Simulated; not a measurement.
Single-point calculation, with input and output: Sr

The run: single-point calculation of Sr (4 atoms in the cell). Method and program: DFT, PBE, plane waves, PAW, no spin polarisation.

The structure derives from a Materials Project entry. Figures and captions count atoms from 1; the log counts them from 0 in places.

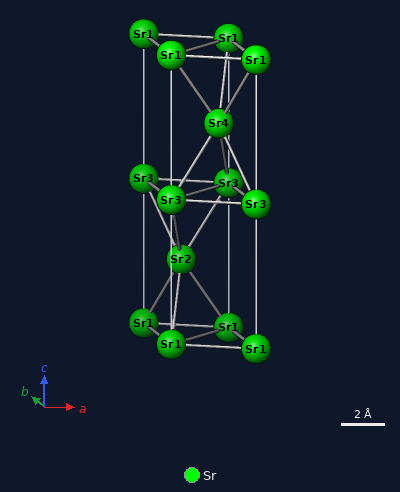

Fig. 1: The structure as given in the input (ball-and-stick view of the cell of the calculation, seen slightly off an axis; atoms are numbered from 1 in the order of the input). Near neighbours in the crystal (not all of them lie inside the picture): Sr has 12 Sr at 4.09 to 4.25 Å.

## Results in brief

| quantity | value |
| --- | --- |
| outcome | converged |
| space group (tolerance 0.01 Å) | P6₃/mmc (194) |
| electrons treated | 40 |
| free energy | −14176.6588 eV |
| Fermi energy | 5.569 eV |
| gap on the k-point mesh | none (metallic) |
| pressure | 0.97 GPa |
| largest force (length of the vector) | under 0.001 eV/Å |
| hardware | 1 thread of Arm Neoverse N1, 16 GiB of memory available, shared host |
| wall time | 9.9 s |
| peak memory | 0.36 GiB |

## Remarks

Settings chosen away from the usual ones: scf.mixing.algorithm set to msr1; scf.mixing.beta set to 0.5; scf.mixing.ndim set to 2; basis.ecutwfc set to 250 eV (from 420). These settings are looser than, or depart from, a standard set-up, so the numbers are not reference values for this system. Warnings of the run: the cutoff is below the recommended one.

## Input file
```yaml
crystal:
  lattice:
    - [4.0922123047, 0.0, 0.0]
    - [-2.0461061524, 3.5439598136, 0.0]
    - [0.0, 0.0, 14.1536635436]
  atoms:
    - { symbol: Sr, position: [0.0, 0.0, 0.0] }
    - { symbol: Sr, position: [0.3333333333, 0.6666666667, 0.25] }
    - { symbol: Sr, position: [0.0, 0.0, 0.5] }
    - { symbol: Sr, position: [0.6666666667, 0.3333333333, 0.75] }
basis:
  ecutwfc: "250 eV"
kpoints:
  mp_grid: { grid: [12, 12, 4] }
hamiltonian:
  xc: pbe
scf:
  occupations: { method: gaussian, width: 0.1 }
  mixing: { algorithm: msr1, beta: 0.5, ndim: 2 }
output:
  forces: true
  eigenvalues: true
  stress: true
```

Launched with:
```bash
dft run input.yaml --threads 1 --pin off --max-ram 2560MiB --backend cpu --events-out ev --progress --plain --runs-dir out
```

## Log
```
Warning: basis.ecutwfc = 250 eV is below the records' recommended 420 eV, and the density's cutoff is lower with it unless basis.ecutrho_ratio is high enough to keep the records' density cutoff: compare with a run at a higher cutoff
Engine: dft, aarch64-unknown-linux-gnu
Pseudopotentials: kind: paw
Pseudopotential: Sr, paw, valence charge 10, recommended cutoff 420 eV (normal), Sr.paw
Functional definition: PBE
  parameter kappa = 0.804
  parameter beta = 0.06672455060314922
  exchange = pbe_x(kappa = kappa, mu = beta*pi^2/3)
  correlation = pbe_c(beta = beta)
Crystal: 4 atoms, lattice volume = 205.265 Å³
Basis set: ecut = 250 eV, 1801 PW (Γ), exchange–correlation on 48×48×150 points (8 copies of the dense FFT grid, shifted against one another)
Bands: 24, of which v1, the nominal top of the filled ones, is band 20 counted from 1 (19 counted from 0)
Symmetry: 24 space group operations
Space group: P63/mmc (ITA 194), of the structure as read, at distance tolerance 5.9e-5 Å
k-points: 57 of 576
Non-local potential: Sr, projectors of the file, l = 0: 3, l = 1: 2, l = 2: 2
PAW form: soft (Blöchl's): semilocal exchange-correlation on the pseudo side does not see the compensation charge
PAW one-centre angular grid: Sr, 110 points (default); XC on 64 Gauss nodes
Initial density: superposition of atomic densities (neutral atoms: chi_scale 0, normalization atom), corrected by the library's trained network
Initial wavefunctions: pseudopotential atomic-orbital guess
Functional: x = pbe(κ = 0.804, μ = 0.2195149727645171), c = pbe(β = 0.06672455060314922)
SCF iter   1: F=—  HF=-14176.661136 eV  |F-HF|=—  |Δ(HF+E_count)|=         —  Δρ=3.00e-3  dr2=1.79e-2  ethr=1.77e-3  ⟨swp⟩=7.1  Hψ=6499  notcnv=0
preconditioner: auto → Kerker (q_TF=auto, 2.077 Å⁻¹)  [metal: Δε(μ)=0.015 eV  Ē_g=1.845 eV  σ=0.100 eV  W_gap=0.08  n_scr=38 (ndim 2)  ℏωp=7.3 eV  f_vac=0.000  D(μ)=4.75/eV (n_scr^D=38)]
SCF iter   2: F=—  HF=-14176.659502 eV  |F-HF|=—  |Δ(HF+E_count)|=   1.63e-3  Δρ=1.61e-3  dr2=6.98e-3  ethr=4.47e-5  ⟨swp⟩=2.0  Hψ=2284  notcnv=0
SCF iter   3: F=—  HF=-14176.658977 eV  |F-HF|=—  |Δ(HF+E_count)|=   5.25e-4  Δρ=3.88e-4  dr2=8.35e-4  ethr=1.75e-5  ⟨swp⟩=1.9  Hψ=1919  notcnv=0
SCF iter   4: F=—  HF=-14176.658834 eV  |F-HF|=—  |Δ(HF+E_count)|=   1.43e-4  Δρ=1.11e-4  dr2=3.63e-5  ethr=2.09e-6  ⟨swp⟩=1.1  Hψ=1374  notcnv=0
SCF iter   5: F=—  HF=-14176.658813 eV  |F-HF|=—  |Δ(HF+E_count)|=   2.11e-5  Δρ=1.81e-5  dr2=5.45e-7  ethr=9.08e-8  ⟨swp⟩=2.1  Hψ=1666  notcnv=0
SCF iter   6: F=-14176.658813 eV  HF=-14176.658813 eV  |F-HF|=5.02e-10  |Δ(HF+E_count)|=   4.50e-7  Δρ=4.96e-6  dr2=7.67e-8  ethr=2.50e-10  ⟨swp⟩=7.4  Hψ=6695  notcnv=0
SCF 1 converged in 6 iterations: F = -14176.658813 eV  dr2 = 7.67e-8
  greatest PAW one-centre occupation: 0.987 electrons in one spin orbital (limit 2), on the Sr atom at site 3 (counted from 0), in its partial waves of l = 0
```

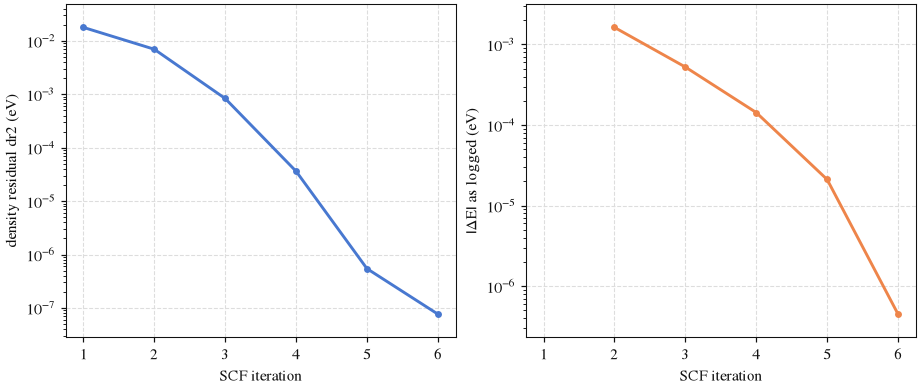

Fig. 2: Convergence of the self-consistent field: density residual dr2 and size of the energy change against the SCF iteration. The residual falls at every step.

```
SCF converged after 6 iterations
Free energy (F): -14176.658813 eV
Harris-Foulkes:  -14176.658813 eV  (|F-HF|=5.02e-10)
Internal energy: -14176.634940 eV  (E = F + TS)
E sigma→0 (E₀):  -14176.646877 eV
Entropy (-TS):   -0.023873 eV (-5.968 meV/atom)
Fermi energy:    5.569496 eV
--- Per-component energies (eV) ---
  E_band       = -522.027728
  E_kinetic    = 966.810338
  E_local      = -3005.100545  (includes V_loc(G=0)·N_el)
  E_nonlocal   = 809.504782
  E_hartree    = 753.507188
  E_xc         = -685.496578
  E_vxc        = -637.998513  (∫ρ·V_xc dr)
  E_paw        = -10778.579154  (= ΣΔE_a)
  E_vpaw       = -162.262997  (= ΣTr[D̂ρ^β])
  E_aug_tail   = -0.000025  (compensation charges beyond the density's cutoff)
  E_ewald      = -2237.280945
  E_smearing   = -0.023873  (= −TS)
  E_closure    = 0.000000  (closes the sum)
  Σ components = -14176.658813   (vs F -14176.658813, Δ=0.00e0)
--- Forces (eV/Å), atoms counted from 1 ---
  atom   1  Sr    -0.00000000     0.00000000     0.00000000
  atom   2  Sr     0.00000000     0.00000000     0.00000000
  atom   3  Sr     0.00000000     0.00000000     0.00000000
  atom   4  Sr     0.00000000    -0.00000000     0.00000000
  max |Σ_I F_I| component: 9.25e-18 eV/Å
--- Stress (GPa, compression-positive) ---
        1.440446      -0.000000       0.000000
       -0.000000       1.440446       0.000000
        0.000000       0.000000       0.027748
  P = ⅓ Tr σ = 0.9695 GPa (9.695 kbar)
--- Band table (eV; the first three rows and the last of 57) ---
  k-point 0: bands = ["-30.9161", "-30.9099", "-30.9081", "-30.9015", "-13.0013", "-12.8961", "-12.8944", "-12.8055", "-12.8055", "-12.7953", "-12.7953", "-12.7915", "-12.7915", "-12.7860", "-12.7803", "-12.7803", "1.8140", "2.7287", "2.7335", "4.2409", "5.5041", "6.6757", "6.6867", "7.6741"]
  k-point 1: bands = ["-30.9161", "-30.9125", "-30.9061", "-30.9024", "-12.9941", "-12.9364", "-12.8562", "-12.8049", "-12.8049", "-12.7983", "-12.7983", "-12.7963", "-12.7887", "-12.7887", "-12.7818", "-12.7818", "1.8757", "2.3488", "3.1764", "4.0522", "5.6520", "6.3164", "7.0315", "7.5840"]
  k-point 2: bands = ["-30.9145", "-30.9145", "-30.9037", "-30.9037", "-12.9707", "-12.9707", "-12.8203", "-12.8203", "-12.8020", "-12.8020", "-12.8020", "-12.8020", "-12.7841", "-12.7841", "-12.7841", "-12.7841", "2.0576", "2.0576", "3.6425", "3.6425", "5.9635", "5.9635", "7.3528", "7.3528"]
  k-point 56: bands = ["-30.8920", "-30.8920", "-30.8903", "-30.8903", "-12.9835", "-12.9835", "-12.9691", "-12.9691", "-12.9575", "-12.9575", "-12.9412", "-12.9412", "-12.8435", "-12.8435", "-12.8425", "-12.8425", "5.5937", "5.5937", "5.6107", "5.6107", "5.6117", "5.6117", "5.9195", "5.9195"]
```
